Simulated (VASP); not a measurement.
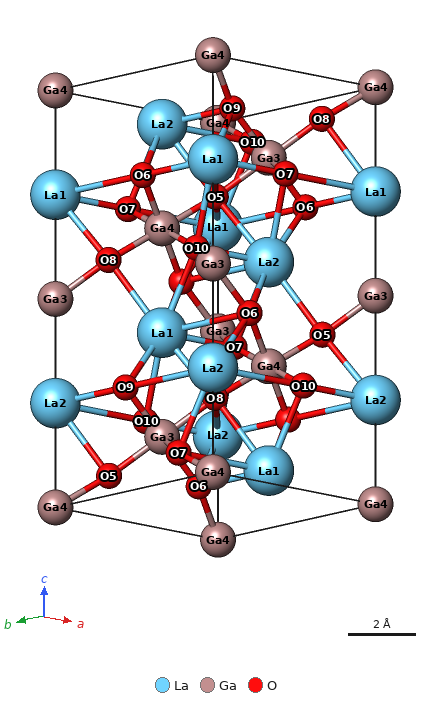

Fig. 1: The input geometry (ball-and-stick view of the cell 3 times as large as that of the calculation, set on its symmetry axes, seen at an oblique angle; atoms are numbered from 1 in the order of the input).

**LaGaO3: dielectric calculation (part 1 of 2)**

The run: dielectric calculation of LaGaO3 (10 atoms in the cell). Method and program: Kohn-Sham DFT of a periodic cell, PBE, VASP PAW PBE potentials, recommended, no spin polarisation (VASP 6.6.1).

The structure derives from an entry of the Crystallography Open Database. It belongs to a series of runs on one base structure; here: grid = ENCUT=350 k=5x5x5 EDIFF=0.0001 PREC=Accurate LREAL=False SIGMA=0.01.

INCAR:
```
  ALGO = Normal
  EDIFF = 1E-4
  ENCUT = 350
  GGA = PE
  ISIF = 2
  ISMEAR = 0
  LASPH = True
  LCHARG = False
  LEPSILON = True
  LREAL = False
  LWAVE = False
  NELM = 100
  PREC = Accurate
  SIGMA = 0.01
```

KPOINTS:
```
k-points
0
Gamma
  5 5 5
```

POSCAR:
```
LaGaO3
1.0
    2.7714500000      1.6000974035      4.4776000000
   -2.7714500000      1.6000974035      4.4776000000
    0.0000000000     -3.2001948071      4.4776000000
La Ga O
2 2 6
Direct
    0.7500000000      0.7500000000      0.7500000000
    0.2500000000      0.2500000000      0.2500000000
    0.5000000000      0.5000000000      0.5000000000
    0.0000000000      0.0000000000      0.0000000000
    0.3048000000      0.7500000000      0.1952000000
    0.7500000000      0.1952000000      0.3048000000
    0.1952000000      0.3048000000      0.7500000000
    0.6952000000      0.2500000000      0.8048000000
    0.2500000000      0.8048000000      0.6952000000
    0.8048000000      0.6952000000      0.2500000000
```

Launched with:
```bash
cat potpaw_PBE.64/La/POTCAR potpaw_PBE.64/Ga_d/POTCAR potpaw_PBE.64/O/POTCAR > POTCAR
mpirun -np 1 vasp_std > vasp.out
```

OSZICAR:
```
N       E                     dE             d eps       ncg     rms          rms(c)
DAV:   1     0.954512651096E+03    0.95451E+03   -0.27820E+04  2132   0.223E+03
DAV:   2     0.242552868270E+03   -0.71196E+03   -0.66167E+03  2132   0.522E+02
DAV:   3    -0.562753088878E+01   -0.24818E+03   -0.23951E+03  2524   0.250E+02
DAV:   4    -0.733091104367E+02   -0.67682E+02   -0.64740E+02  3214   0.108E+02
DAV:   5    -0.797410897941E+02   -0.64320E+01   -0.64262E+01  3068   0.354E+01    0.165E+01
DAV:   6    -0.717809203251E+02    0.79602E+01   -0.48857E+01  3368   0.530E+01    0.617E+00
DAV:   7    -0.722406620154E+02   -0.45974E+00   -0.66814E+00  3366   0.163E+01    0.378E+00
DAV:   8    -0.722212377980E+02    0.19424E-01   -0.10954E+00  3136   0.765E+00    0.121E+00
DAV:   9    -0.721860121881E+02    0.35226E-01   -0.30595E-01  3288   0.474E+00    0.199E-01
DAV:  10    -0.721899475079E+02   -0.39353E-02   -0.46824E-02  3432   0.121E+00    0.126E-01
[... 133 further cycles ...]
RMM:   7    -0.133645479483E+01    0.31231E-02   -0.55408E-02  5094   0.440E-01    0.599E-02
RMM:   8    -0.134135058233E+01   -0.48958E-02   -0.20199E-02  5138   0.297E-01    0.376E-02
RMM:   9    -0.134541795659E+01   -0.40674E-02   -0.11328E-02  5144   0.230E-01    0.227E-02
RMM:  10    -0.134339378432E+01    0.20242E-02   -0.63143E-03  4922   0.191E-01    0.226E-02
RMM:  11    -0.134693135005E+01   -0.35376E-02   -0.42169E-03  4964   0.171E-01    0.212E-02
RMM:  12    -0.134608722022E+01    0.84413E-03   -0.25862E-03  4808   0.140E-01    0.670E-03
RMM:  13    -0.134633408148E+01   -0.24686E-03   -0.19439E-03  4745   0.120E-01    0.842E-03
RMM:  14    -0.134617145800E+01    0.16262E-03   -0.12522E-03  4588   0.110E-01    0.130E-02
RMM:  15    -0.134599430017E+01    0.17716E-03   -0.13787E-03  4602   0.101E-01    0.169E-02
RMM:  16    -0.134601685762E+01   -0.22557E-04   -0.73671E-04  4401   0.947E-02    0.199E-02
```

Parts of OUTCAR:
```
EDIFF = 1E-4
   ENCUT = 350
   GGA = PE
   ISIF = 2
   ISMEAR = 0
   LASPH = True
   LEPSILON = True
   LREAL = False
   NELM = 100
   PREC = Accurate

 Found     19 irreducible k-points:

 Following reciprocal coordinates:
            Coordinates               Weight
  0.000000  0.000000  0.000000      1.000000
  0.200000  0.000000  0.000000      6.000000
  0.400000 -0.000000  0.000000      6.000000
  0.200000  0.200000  0.000000      6.000000
  0.400000  0.200000  0.000000     12.000000
 -0.400000  0.200000 -0.000000     12.000000
   k-points           NKPTS =     19   k-points in BZ     NKDIM =     19   number of bands    NBANDS=     50
   number of dos      NEDOS =    301   number of ions     NIONS =     10
   total plane-waves  NPLWV =  46656
   dimension x,y,z NGX =    36 NGY =   36 NGZ =   36
   dimension x,y,z NGXF=    72 NGYF=   72 NGZF=   72
   ions per type =               2   2   6
   NGX,Y,Z   is equivalent  to a cutoff of  10.87, 10.87, 10.87 a.u.
   NGXF,Y,Z  is equivalent  to a cutoff of  21.75, 21.75, 21.75 a.u.
 SYSTEM =  unknown system
   PREC   = accura    normal or accurate (medium, high low for compatibility)
   ISTART =      0    job   : 0-new  1-cont  2-samecut
   ICHARG =      2    charge: 1-file 2-atom 10-const
   ISPIN  =      1    spin polarized calculation?
   LNONCOLLINEAR =      F non collinear calculations
   LSORBIT =      F    spin-orbit coupling
   LASPH  =      T    aspherical Exc in radial PAW
   ENCUT  =  350.0 eV  25.72 Ry    5.07 a.u.   8.40  8.40  8.40*2*pi/ulx,y,z
   NELM   =    100;   NELMIN=  2; NELMDL= -5     # of ELM steps
   EDIFF  = 0.1E-03   stopping-criterion for ELM
   LREAL  =      F    real-space projection
   EDIFFG = 0.1E-02   stopping-criterion for IOM
   NSW    =      0    number of steps for IOM
   IBRION =     -1    ionic relax: 0-MD 1-quasi-New 2-CG
   NFREE  =      0    steps in history (QN), initial steepest desc. (CG)
   ISIF   =      2    stress and relaxation
   ISYM   =      2    0-nonsym 1-usesym 2-fastsym
   POTIM  = 0.5000    time-step for ionic-motion
   TEBEG  =    0.0;   TEEND  =   0.0 temperature during run
   PSTRESS=    0.0 pullay stress
   NELECT =      84.0000    total number of electrons
   NUPDOWN=      -1.0000    fix difference up-down
   EMIN   =  10.00;   EMAX   =-10.00  energy-range for DOS
   EFERMI =   0.00;   METHOD = LEGACY
   ISMEAR =     0;   SIGMA  =   0.01  broadening in eV -4-tet -1-fermi 0-gaus
   EFERMI_NEDOS =   21; number of points for ismear=-14 and -15
   IALGO  =     38    algorithm
   IMIX   =      4    mixing-type and parameters
     AMIX     =   0.40;   BMIX     =  1.00
     AMIX_MAG =   1.60;   BMIX_MAG =  1.00
  volume/ion in A,a.u.               =      11.91        80.40
  Fermi-wavevector in a.u.,A,eV,Ry     =   1.457084  2.753489 28.886445  2.123094
  Thomas-Fermi vector in A             =   2.573927
   LORBIT       =      0    0 simple, 1 ext, 2 COOP (PROOUT), +10 PAW based schemes
   GGA     = PE    functional components
   LHFCALC =     F    Hartree Fock is set to
   AEXX    =    0.0000 exact exchange contribution
   IVDW    =     0    specifies the selected vdW correction
   LEPSILON=     T    determine dielectric tensor
   LRPA    =     F    only Hartree local field effects (RPA)
 non-spin polarized calculation
 Gauss-broadening in eV      SIGMA  =   0.01
  energy-cutoff  :      350.00
  volume of cell :      119.14
 maximum number of plane-waves:      1807
 NGX is ok and might be reduce to    36
   NGX = 17   NGY = 17   NGZ = 17

--------------------------------------- Ionic step        1  -------------------------------------------

 number of electron      84.0000010 magnetization

 E-fermi :   6.7128     XC(G=0): -11.7519     alpha+bet :-16.9885

 val. band max:        6.6386031283   @ k =  -0.4000   0.4000   0.0000
 cond. band min:      10.2622803470   @ k =   0.0000   0.0000   0.0000
 fundamental gap:      3.6236772187
 Fermi energy:         6.7128185756

 k-point     1 :       0.0000    0.0000    0.0000
  band No.  band energies     occupation
      1     -23.6404      2.00000
      2     -23.4689      2.00000
      3     -11.1090      2.00000
      4     -10.1262      2.00000
      5     -10.1262      2.00000
      6     -10.0675      2.00000
      7     -10.0675      2.00000
      8      -9.8238      2.00000
      9      -7.7415      2.00000
     10      -7.4692      2.00000
     11      -7.4692      2.00000
     12      -7.2089      2.00000
     13      -7.0479      2.00000
     14      -7.0479      2.00000
     15      -5.9648      2.00000
     16      -5.9648      2.00000
     17      -5.6340      2.00000
     18      -5.6188      2.00000
     19      -5.6188      2.00000
     20      -5.6030      2.00000
     21      -5.5930      2.00000
     22      -5.5930      2.00000
     23      -4.7125      2.00000
     24      -4.7125      2.00000
     25      -1.2364      2.00000
     26       2.4158      2.00000
     27       2.4158      2.00000
     28       2.5723      2.00000
     29       4.7715      2.00000
     30       4.7918      2.00000
     31       4.7918      2.00000
     32       5.1715      2.00000
     33       5.4585      2.00000
     34       5.4585      2.00000
     35       5.8038      2.00000
     36       6.0734      2.00000
     37       6.0734      2.00000
     38       6.3490      2.00000
     39       6.3490      2.00000
     40       6.4565      2.00000
     41       6.4565      2.00000
     42       6.4984      2.00000
     43      10.2623      0.00000
     44      10.8753      0.00000
     45      10.8753      0.00000
     46      11.2344      0.00000
     47      11.2354      0.00000
     48      11.2664      0.00000
     49      11.3582      0.00000
     50      11.4595      0.00000

 k-point     2 :       0.2000    0.0000    0.0000
  band No.  band energies     occupation
      1     -23.6220      2.00000
      2     -23.4834      2.00000
      3     -11.1742      2.00000
      4     -10.4180      2.00000
      5     -10.1881      2.00000
      6     -10.1145      2.00000
      7      -9.9780      2.00000
      8      -9.8556      2.00000
      9      -7.6150      2.00000
     10      -7.4314      2.00000
     11      -7.1759      2.00000
     12      -7.1309      2.00000
     13      -6.9939      2.00000
     14      -6.8904      2.00000
     15      -5.8718      2.00000
     16      -5.8693      2.00000
     17      -5.6350      2.00000
     18      -5.6233      2.00000
     19      -5.6172      2.00000
     20      -5.6112      2.00000
     21      -5.6050      2.00000
     22      -5.5944      2.00000
     23      -4.8390      2.00000
     24      -4.8344      2.00000
     25      -0.8921      2.00000
     26       1.8670      2.00000
     27       2.6856      2.00000
     28       2.8221      2.00000
     29       4.2923      2.00000
     30       4.6692      2.00000
     31       4.6818      2.00000
     32       4.8939      2.00000
     33       5.0794      2.00000
     34       5.5095      2.00000
     35       5.5119      2.00000
     36       5.8496      2.00000
     37       5.9432      2.00000
     38       6.1694      2.00000
     39       6.2535      2.00000
     40       6.3377      2.00000
     41       6.4213      2.00000
     42       6.4758      2.00000
     43      10.8283      0.00000
     44      10.9942      0.00000
     45      11.0133      0.00000
     46      11.2118      0.00000
     47      11.2381      0.00000
     48      11.2562      0.00000
     49      11.3541      0.00000
     50      11.4370      0.00000

 k-point     3 :       0.4000   -0.0000    0.0000
  band No.  band energies     occupation
      1     -23.5760      2.00000
      2     -23.5231      2.00000
      3     -11.1702      2.00000
      4     -10.9001      2.00000
      5     -10.2273      2.00000
      6     -10.1980      2.00000
      7      -9.9245      2.00000
      8      -9.8981      2.00000
      9      -7.4228      2.00000
     10      -7.3600      2.00000
     11      -7.0155      2.00000
     12      -6.9900      2.00000
     13      -6.6462      2.00000
     14      -6.6115      2.00000
     15      -5.6664      2.00000
     16      -5.6498      2.00000
     17      -5.6469      2.00000
     18      -5.6383      2.00000
     19      -5.6275      2.00000
     20      -5.6223      2.00000
     21      -5.5504      2.00000
     22      -5.5502      2.00000
     23      -5.1748      2.00000
     24      -5.1598      2.00000
     25      -0.0633      2.00000
     26       0.8770      2.00000
     27       3.4026      2.00000
     28       3.4507      2.00000
     29       3.7889      2.00000
     30       4.2492      2.00000
     31       4.3294      2.00000
     32       4.4122      2.00000
     33       4.6259      2.00000
     34       4.8271      2.00000
     35       5.0093      2.00000
     36       5.2175      2.00000
     37       5.7540      2.00000
     38       5.9980      2.00000
     39       6.2442      2.00000
     40       6.2534      2.00000
     41       6.4852      2.00000
     42       6.4928      2.00000
     43      11.1269      0.00000
     44      11.1523      0.00000
     45      11.1863      0.00000
     46      11.1981      0.00000
     47      11.2731      0.00000
     48      11.2998      0.00000
     49      11.3514      0.00000
     50      11.4032      0.00000

 k-point     4 :       0.2000    0.2000    0.0000
  band No.  band energies     occupation
      1     -23.6178      2.00000
      2     -23.4860      2.00000
      3     -11.2241      2.00000
      4     -10.3495      2.00000
      5     -10.2515      2.00000
      6     -10.1286      2.00000
      7     -10.0239      2.00000
      8      -9.9007      2.00000
      9      -7.4889      2.00000
     10      -7.2839      2.00000
     11      -7.2791      2.00000
     12      -7.0486      2.00000
     13      -7.0105      2.00000
     14      -6.8488      2.00000
     15      -5.9640      2.00000
     16      -5.7651      2.00000
     17      -5.6294      2.00000
     18      -5.6250      2.00000
     19      -5.6180      2.00000
     20      -5.6132      2.00000
     21      -5.6059      2.00000
     22      -5.6056      2.00000
     23      -4.9978      2.00000
     24      -4.7308      2.00000
     25      -0.7536      2.00000
     26       2.3647      2.00000
     27       2.3742      2.00000
     28       2.5715      2.00000
     29       4.1395      2.00000
     30       4.6161      2.00000
     31       4.7404      2.00000
     32       4.8969      2.00000
     33       5.0541      2.00000
     34       5.2475      2.00000
     35       5.4787      2.00000
     36       5.7432      2.00000
     37       5.9566      2.00000
     38       6.0515      2.00000
     39       6.2070      2.00000
     40       6.2238      2.00000
     41       6.3493      2.00000
     42       6.4947      2.00000
     43      10.9760      0.00000
     44      11.0650      0.00000
     45      11.1188      0.00000
     46      11.2065      0.00000
     47      11.2132      0.00000
     48      11.2957      0.00000
```

Timing: the VASP run behind this (10 atoms in its input) took 13 min of wall time on one MPI rank of Intel Xeon 6975P-C (Granite Rapids). The host was shared with other jobs, which can slow a run.
